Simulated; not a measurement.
# Image charges in a defect calculation: V_Cl in CdCl₂

A Cl vacancy (V_Cl) in CdCl₂ (R3̄m), in a supercell of 72 atoms, by PBEsol. The same total energies are turned into formation energies twice: with the image charges screened by the host's static dielectric constant, and with no screening of the image charge.

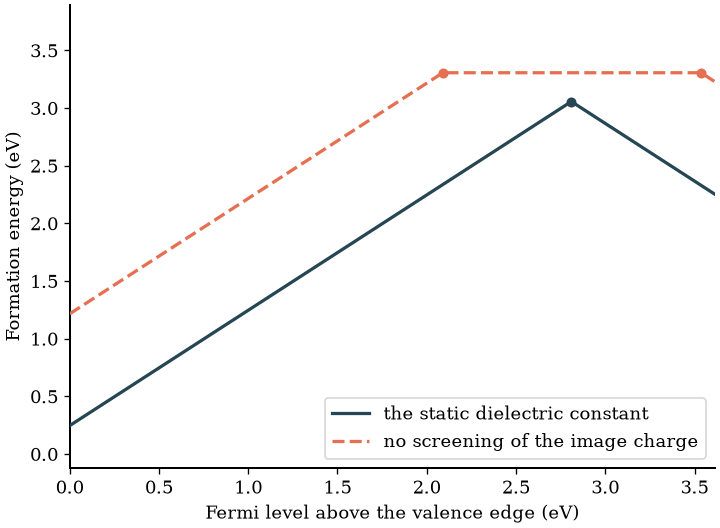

| charge state | static dielectric constant (eV) | no screening of the image charge (eV) | difference (eV) |
| --- | --- | --- | --- |
| +1 | 0.25 | 1.21 | 0.97 |
| 0 | 3.31 | 3.31 | 0.00 |
| −1 | 5.87 | 6.84 | 0.98 |

The image correction then takes the full Coulomb energy of point charges in vacuum; the state −1 shifts up by 0.98 eV, while the neutral one stays. The lowest states through the gap then read +1 → 0 → −1 in place of +1 → −1. Energies are for the Fermi level at the valence edge, with pure elements as references.

Measured cost of this study's runs, whether or not they are used above, on shared hosts:

| run | level | formula | atoms | charge | k-mesh | cutoff | hardware | wall time |
| --- | --- | --- | --- | --- | --- | --- | --- | --- |
| cell relaxation | PBEsol | CdCl2 | 3 | 0 | 8×8×8 | 420 eV | 32 threads of Arm Neoverse V2 | 2.4 s |
| DFPT phonons | PBEsol | CdCl2 | 3 | 0 | 7×7×7 | 420 eV | 32 threads of Arm Neoverse V2 | 12 s |
| relaxation of atoms | PBEsol | Cd24Cl47 | 71 | -1 | 1×1×1 | 420 eV | 1 × NVIDIA GB200 with 32 threads of Arm Neoverse V2 | 11 s |
| relaxation of atoms | PBEsol, spin-polarised | Cd24Cl47 | 71 | 0 | 1×1×1 | 420 eV | 1 × NVIDIA GB200 with 32 threads of Arm Neoverse V2 | 5.4 s |
| relaxation of atoms | PBEsol | Cd24Cl47 | 71 | +1 | 1×1×1 | 420 eV | 1 × NVIDIA GB200 with 32 threads of Arm Neoverse V2 | 4.7 s |
| relaxation of atoms and bands | PBEsol | CdCl2 | 9 | 0 | 1×4×2 | 420 eV | 32 threads of Arm Neoverse V2 | 12 s |
| place-levels (post-processing) | PBEsol | Cd24Cl47 | 71 | 0 | – | – | 32 threads of Arm Neoverse V2 | 0.09 s |
| place-levels (post-processing) (altered settings) | PBEsol | Cd24Cl47 | 71 | 0 | – | – | 32 threads of Arm Neoverse V2 | 0.09 s |

Each time is that of one step. Some steps read the files of earlier runs, which need not all be listed here.
